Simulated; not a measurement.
**BP: a line through a two-coordinate scan**

One line of a two-coordinate grid on BP (F-43m, No. 216; 2 atoms in the cell): volume per atom is varied, at c/a of the conventional cell = 0.942.

Computed with an electronic-structure code (DFT PBEsol, scalar-relativistic, plane waves, PAW, unless a step's input says otherwise).

39 further runs of the same task are left out: 39 set aside as unsound or not needed.

### Step 1. Starting point

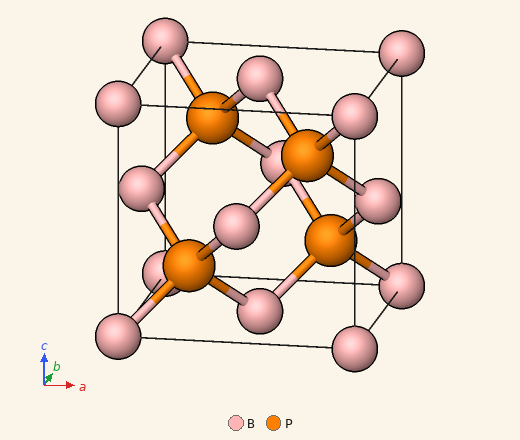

Start, viewed slightly off an axis; boron pink, phosphorus orange. Atoms on the faces are drawn again on the opposite ones. The cell drawn here is the conventional one.

Structure file:

```
CELL_PARAMETERS angstrom
0.00000 2.25998 2.25998
2.25998 0.00000 2.25998
2.25998 2.25998 0.00000
ATOMIC_POSITIONS crystal
B 0.00000 0.00000 0.00000
P 0.75000 0.75000 0.75000
```

This cell was relaxed beforehand with the same method: volume 11.54 Å³/atom, gap on the mesh 1.12 eV.

### Step 2. The scan

The energy is mapped over volume and the cell's shape.

The axes are (1) volume per atom: 9 values from 10.619 to 12.466 Å³; (2) c/a of the conventional cell: 9 values from 0.886 to 1.128.

Nothing else is relaxed (symmetry fixes all fractional coordinates). Energies count from the relaxed crystal. Points are written as (first, second).

### Step 3. The run at (10.619 Å³, 0.942)

File input.yaml:

```yaml
crystal:
  lattice:
    - [0.0, 2.1114206101, 2.2426134999]
    - [2.2426134999, 0.0, 2.2426134999]
    - [2.2426134999, 2.1114206101, 0.0]
  atoms:
    - { symbol: B, position: [0.0, 0.0, 0.0] }
    - { symbol: P, position: [0.75, 0.75, 0.75] }
basis:
  ecutwfc: 520.0
kpoints:
  mp_grid: { grid: [12, 12, 12] }
hamiltonian:
  xc: pbesol
scf:
  occupations: { method: gaussian, width: 0.05 }
output:
  forces: true
  stress: true
  eigenvalues: true
```

Launch:

```sh
> dft run input.yaml --threads 1 --pin off --max-ram 2048MiB --backend cpu --events-out ev --progress --plain --runs-dir out
```

Log (excerpt; [...] marks lines left out):

```text
Warning: RAYON_NUM_THREADS=1 ignored (pool sized by the plan → 1); use --threads N
[...]
Pseudopotentials: kind: paw
Pseudopotential: B, paw, valence charge 3, recommended cutoff 420 eV (normal), B.paw
Pseudopotential: P, paw, valence charge 5, recommended cutoff 420 eV (normal), P.paw
Functional definition: PBEsol
[...]
Crystal: 2 atoms, lattice volume = 21.238 Å³
Basis set: ecut = 520 eV, 567 PW (Γ), exchange–correlation on 48×48×48 points (8 copies of the dense FFT grid, shifted against one another)
Bands: 8, of which v1, the nominal top of the filled ones, is band 4 counted from 1 (3 counted from 0)
Symmetry: 8 space group operations
Space group: I-4m2 (ITA 119), of the structure as read, at distance tolerance 2.8e-5 Å
k-points: 163 of 1728 (time reversal used)
[...]
SCF iter   1: F=—  HF=-893.460787 eV  |F-HF|=—  |Δ(HF+E_count)|=         —  Δρ=4.94e-3  dr2=5.54e-3  ethr=1.77e-3  ⟨swp⟩=6.2  Hψ=12061  notcnv=0
[...]
SCF iter   6: F=-893.459306 eV  HF=-893.459306 eV  |F-HF|=1.32e-8  |Δ(HF+E_count)|=   8.48e-8  Δρ=8.72e-6  dr2=1.84e-8  ethr=1.25e-9  ⟨swp⟩=5.0  Hψ=6341  notcnv=0
[...]
SCF converged after 6 iterations
Free energy (F): -893.459306 eV
[...]
E sigma→0 (E₀):  -893.459294 eV
Entropy (-TS):   -0.000025 eV (-0.013 meV/atom)
Fermi energy:    10.988965 eV
[...]
--- Forces (eV/Å), atoms counted from 1 ---
  atom   1  B     -0.00000000    -0.00000000     0.00000000
  atom   2  P      0.00000000    -0.00000000    -0.00000000
[...]
--- Stress (GPa, compression-positive) ---
       11.278111      -0.000000      -0.000000
       -0.000000      26.679418      -0.000000
       -0.000000      -0.000000      11.278111
  P = ⅓ Tr σ = 16.4119 GPa (164.119 kbar)
--- Band table (eV; the first three rows and the last of 163) ---
  k-point 0: bands = ["-5.7872", "10.3859", "10.3859", "10.9586", "13.9016", "14.2321", "14.2321", "19.3564"]
[...]
```

Run time: 2.9 s. Hardware: 1 thread of Arm Neoverse V2, shared host; peak memory 0.33 GiB.

That is 66 meV/atom from the zero.

### Step 4. Grid point (10.850 Å³, 0.942)

Changes to input.yaml since step 3:

```diff
@@ -2,5 +2,5 @@
   lattice:
-    - [0.0, 2.1114206101, 2.2426134999]
-    - [2.2426134999, 0.0, 2.2426134999]
-    - [2.2426134999, 2.1114206101, 0.0]
+    - [0.0, 2.1266211509, 2.2587585246]
+    - [2.2587585246, 0.0, 2.2587585246]
+    - [2.2587585246, 2.1266211509, 0.0]
   atoms:
```

Launch:

```sh
> dft run input.yaml --threads 1 --pin off --max-ram 2048MiB --backend cpu --events-out ev --progress --plain --runs-dir out
```

Log (excerpt; [...] marks lines left out):

```text
Warning: RAYON_NUM_THREADS=1 ignored (pool sized by the plan → 1); use --threads N
[...]
Pseudopotentials: kind: paw
Pseudopotential: B, paw, valence charge 3, recommended cutoff 420 eV (normal), B.paw
Pseudopotential: P, paw, valence charge 5, recommended cutoff 420 eV (normal), P.paw
Functional definition: PBEsol
[...]
Crystal: 2 atoms, lattice volume = 21.700 Å³
Basis set: ecut = 520 eV, 583 PW (Γ), exchange–correlation on 48×48×48 points (8 copies of the dense FFT grid, shifted against one another)
Bands: 8, of which v1, the nominal top of the filled ones, is band 4 counted from 1 (3 counted from 0)
Symmetry: 8 space group operations
Space group: I-4m2 (ITA 119), of the structure as read, at distance tolerance 2.8e-5 Å
k-points: 163 of 1728 (time reversal used)
[...]
SCF iter   1: F=—  HF=-893.501123 eV  |F-HF|=—  |Δ(HF+E_count)|=         —  Δρ=4.76e-3  dr2=5.43e-3  ethr=1.77e-3  ⟨swp⟩=6.2  Hψ=12088  notcnv=0
[...]
SCF iter   6: F=-893.499703 eV  HF=-893.499703 eV  |F-HF|=1.08e-8  |Δ(HF+E_count)|=   6.72e-8  Δρ=7.83e-6  dr2=1.52e-8  ethr=1.25e-9  ⟨swp⟩=5.1  Hψ=6469  notcnv=0
[...]
SCF converged after 6 iterations
Free energy (F): -893.499703 eV
[...]
E sigma→0 (E₀):  -893.499697 eV
Entropy (-TS):   -0.000012 eV (-0.006 meV/atom)
Fermi energy:    10.695297 eV
[...]
--- Forces (eV/Å), atoms counted from 1 ---
  atom   1  B      0.00000000     0.00000000    -0.00000000
  atom   2  P      0.00000000    -0.00000000    -0.00000000
[...]
--- Stress (GPa, compression-positive) ---
        6.600805      -0.000000      -0.000000
       -0.000000      21.839534      -0.000000
       -0.000000      -0.000000       6.600805
  P = ⅓ Tr σ = 11.6804 GPa (116.804 kbar)
--- Band table (eV; the first three rows and the last of 163) ---
  k-point 0: bands = ["-5.8972", "10.0762", "10.0762", "10.6441", "13.5474", "13.8807", "13.8807", "18.7029"]
[...]
```

It took 2.9 s on 1 thread of Arm Neoverse V2, shared host; peak memory 0.33 GiB.

On the map this point reads 46 meV/atom.

### Step 5. Changing settings: ecutrho_ratio 6, preconditioner local_kerker

Changes to input.yaml since step 4:

```diff
@@ -10,2 +10,3 @@
   ecutwfc: 520.0
+  ecutrho_ratio: 6
 kpoints:
@@ -16,5 +17,6 @@
   occupations: { method: gaussian, width: 0.05 }
+  mixing: { preconditioner: local_kerker }
 output:
   forces: true
+  eigenvalues: true
   stress: true
-  eigenvalues: true
```

Launch:

```sh
> dft run input.yaml --threads 1 --pin off --max-ram 2048MiB --backend cpu --events-out ev --progress --plain --runs-dir out
```

Log (excerpt; [...] marks lines left out):

```text
Warning: RAYON_NUM_THREADS=1 ignored (pool sized by the plan → 1); use --threads N
[...]
Pseudopotentials: kind: paw
Pseudopotential: B, paw, valence charge 3, recommended cutoff 420 eV (normal), B.paw
Pseudopotential: P, paw, valence charge 5, recommended cutoff 420 eV (normal), P.paw
Functional definition: PBEsol
[...]
Crystal: 2 atoms, lattice volume = 21.700 Å³
Basis set: ecut = 520 eV, 583 PW (Γ), exchange–correlation on 60×60×60 points (8 copies of the dense FFT grid, shifted against one another)
Bands: 8, of which v1, the nominal top of the filled ones, is band 4 counted from 1 (3 counted from 0)
Symmetry: 8 space group operations
Space group: I-4m2 (ITA 119), of the structure as read, at distance tolerance 2.8e-5 Å
k-points: 163 of 1728 (time reversal used)
[...]
SCF iter   1: F=—  HF=-893.501116 eV  |F-HF|=—  |Δ(HF+E_count)|=         —  Δρ=4.77e-3  dr2=5.44e-3  ethr=1.77e-3  ⟨swp⟩=6.2  Hψ=12101  notcnv=0
[...]
SCF iter   6: F=-893.499703 eV  HF=-893.499703 eV  |F-HF|=1.46e-9  |Δ(HF+E_count)|=   5.71e-9  Δρ=2.86e-6  dr2=2.04e-9  ethr=6.63e-10  ⟨swp⟩=3.0  Hψ=6995  notcnv=0
[...]
SCF converged after 6 iterations
Free energy (F): -893.499703 eV
[...]
E sigma→0 (E₀):  -893.499697 eV
Entropy (-TS):   -0.000012 eV (-0.006 meV/atom)
Fermi energy:    10.695305 eV
[...]
--- Forces (eV/Å), atoms counted from 1 ---
  atom   1  B      0.00000000     0.00000000     0.00000000
  atom   2  P      0.00000000    -0.00000000    -0.00000000
[...]
--- Stress (GPa, compression-positive) ---
        6.601428      -0.000000      -0.000000
       -0.000000      21.840046      -0.000000
       -0.000000      -0.000000       6.601428
  P = ⅓ Tr σ = 11.6810 GPa (116.810 kbar)
--- Band table (eV; the first three rows and the last of 163) ---
  k-point 0: bands = ["-5.8972", "10.0762", "10.0762", "10.6441", "13.5474", "13.8807", "13.8807", "18.7029"]
[...]
```

Run time: 3.4 s. Hardware: 1 thread of Arm Neoverse V2, shared host; peak memory 0.34 GiB.

```csv
run,ending,energy change,pressure (GPa),gap (eV),force (eV/Å),cycles,time
step 4,converged,0,11.7,0.11,0.00,6,2.9 s
variant,converged,0.0 meV/atom,11.7,0.11,0.00,6,3.4 s
```

The changed input (numerical grids and mixing) leaves the energy the same to the digits printed.

### Step 6. The run at (11.081 Å³, 0.942)

Changes to input.yaml since step 4:

```diff
@@ -2,5 +2,5 @@
   lattice:
-    - [0.0, 2.1266211509, 2.2587585246]
-    - [2.2587585246, 0.0, 2.2587585246]
-    - [2.2587585246, 2.1266211509, 0.0]
+    - [0.0, 2.1416074446, 2.27467599]
+    - [2.27467599, 0.0, 2.27467599]
+    - [2.27467599, 2.1416074446, 0.0]
   atoms:
```

Launch:

```sh
> dft run input.yaml --threads 1 --pin off --max-ram 2048MiB --backend cpu --events-out ev --progress --plain --runs-dir out
```

Log (excerpt; [...] marks lines left out):

```text
Warning: RAYON_NUM_THREADS=1 ignored (pool sized by the plan → 1); use --threads N
[...]
Pseudopotentials: kind: paw
Pseudopotential: B, paw, valence charge 3, recommended cutoff 420 eV (normal), B.paw
Pseudopotential: P, paw, valence charge 5, recommended cutoff 420 eV (normal), P.paw
Functional definition: PBEsol
[...]
Crystal: 2 atoms, lattice volume = 22.162 Å³
Basis set: ecut = 520 eV, 583 PW (Γ), exchange–correlation on 48×48×48 points (8 copies of the dense FFT grid, shifted against one another)
Bands: 8, of which v1, the nominal top of the filled ones, is band 4 counted from 1 (3 counted from 0)
Symmetry: 8 space group operations
Space group: I-4m2 (ITA 119), of the structure as read, at distance tolerance 2.8e-5 Å
k-points: 163 of 1728 (time reversal used)
[...]
SCF iter   1: F=—  HF=-893.528482 eV  |F-HF|=—  |Δ(HF+E_count)|=         —  Δρ=4.65e-3  dr2=5.45e-3  ethr=1.77e-3  ⟨swp⟩=6.1  Hψ=12085  notcnv=0
[...]
SCF iter   6: F=-893.527091 eV  HF=-893.527091 eV  |F-HF|=1.05e-8  |Δ(HF+E_count)|=   5.81e-8  Δρ=7.59e-6  dr2=1.46e-8  ethr=1.25e-9  ⟨swp⟩=5.2  Hψ=6582  notcnv=0
[...]
SCF converged after 6 iterations
Free energy (F): -893.527091 eV
[...]
E sigma→0 (E₀):  -893.527089 eV
Entropy (-TS):   -0.000005 eV (-0.002 meV/atom)
Fermi energy:    10.411521 eV
[...]
--- Forces (eV/Å), atoms counted from 1 ---
  atom   1  B     -0.00000000     0.00000000     0.00000000
  atom   2  P      0.00000000     0.00000000    -0.00000000
[...]
--- Stress (GPa, compression-positive) ---
        2.364642       0.000000       0.000000
       -0.000000      17.417475       0.000000
        0.000000       0.000000       2.364642
  P = ⅓ Tr σ = 7.3823 GPa (73.823 kbar)
--- Band table (eV; the first three rows and the last of 163) ---
  k-point 0: bands = ["-6.0028", "9.7773", "9.7773", "10.3404", "13.2077", "13.5434", "13.5434", "18.0709"]
[...]
```

Wall time 3 s (1 thread of Arm Neoverse V2, shared host); peak memory 0.33 GiB.

Energy on the map's scale: 32 meV/atom.

### Step 7. Variant: dr2_threshold 1.0e-11

Changes to input.yaml since step 6:

```diff
@@ -16,5 +16,6 @@
   occupations: { method: gaussian, width: 0.05 }
+  convergence: { dr2_threshold: 1.0e-11 }
 output:
   forces: true
+  eigenvalues: true
   stress: true
-  eigenvalues: true
```

Launch:

```sh
> dft run input.yaml --threads 1 --pin off --max-ram 2048MiB --backend cpu --events-out ev --progress --plain --runs-dir out
```

Log (excerpt; [...] marks lines left out):

```text
Warning: RAYON_NUM_THREADS=1 ignored (pool sized by the plan → 1); use --threads N
[...]
Pseudopotentials: kind: paw
Pseudopotential: B, paw, valence charge 3, recommended cutoff 420 eV (normal), B.paw
Pseudopotential: P, paw, valence charge 5, recommended cutoff 420 eV (normal), P.paw
Functional definition: PBEsol
[...]
Crystal: 2 atoms, lattice volume = 22.162 Å³
Basis set: ecut = 520 eV, 583 PW (Γ), exchange–correlation on 48×48×48 points (8 copies of the dense FFT grid, shifted against one another)
Bands: 8, of which v1, the nominal top of the filled ones, is band 4 counted from 1 (3 counted from 0)
Symmetry: 8 space group operations
Space group: I-4m2 (ITA 119), of the structure as read, at distance tolerance 2.8e-5 Å
k-points: 163 of 1728 (time reversal used)
[...]
SCF iter   1: F=—  HF=-893.528482 eV  |F-HF|=—  |Δ(HF+E_count)|=         —  Δρ=4.65e-3  dr2=5.45e-3  ethr=1.77e-3  ⟨swp⟩=6.1  Hψ=12085  notcnv=0
[...]
SCF iter   8: F=-893.527091 eV  HF=-893.527091 eV  |F-HF|=2.27e-13  |Δ(HF+E_count)|=  6.82e-13  Δρ=1.85e-8  dr2=5.24e-14  ethr=1.00e-12  ⟨swp⟩=6.2  Hψ=7063  notcnv=0
[...]
SCF converged after 8 iterations
Free energy (F): -893.527091 eV
[...]
E sigma→0 (E₀):  -893.527089 eV
Entropy (-TS):   -0.000005 eV (-0.002 meV/atom)
Fermi energy:    10.411532 eV
[...]
--- Forces (eV/Å), atoms counted from 1 ---
  atom   1  B     -0.00000000     0.00000000    -0.00000000
  atom   2  P      0.00000000     0.00000000    -0.00000000
[...]
--- Stress (GPa, compression-positive) ---
        2.365605      -0.000000       0.000000
        0.000000      17.418265       0.000000
        0.000000       0.000000       2.365605
  P = ⅓ Tr σ = 7.3832 GPa (73.832 kbar)
--- Band table (eV; the first three rows and the last of 163) ---
  k-point 0: bands = ["-6.0028", "9.7773", "9.7773", "10.3404", "13.2077", "13.5434", "13.5434", "18.0709"]
[...]
```

Wall time 3.8 s (1 thread of Arm Neoverse V2, shared host); peak memory 0.33 GiB.

```csv
run,ending,energy change,pressure (GPa),gap (eV),force (eV/Å),cycles,time
step 6,converged,0,7.4,0.15,0.00,6,3 s
variant,converged,0.0 meV/atom,7.4,0.15,0.00,8,3.8 s
```

The changed convergence setting doesn't alter the result here (within 0.5 meV/atom). Cost: 8 SCF cycles against 6.

(Part 1 of 2 ends here.)
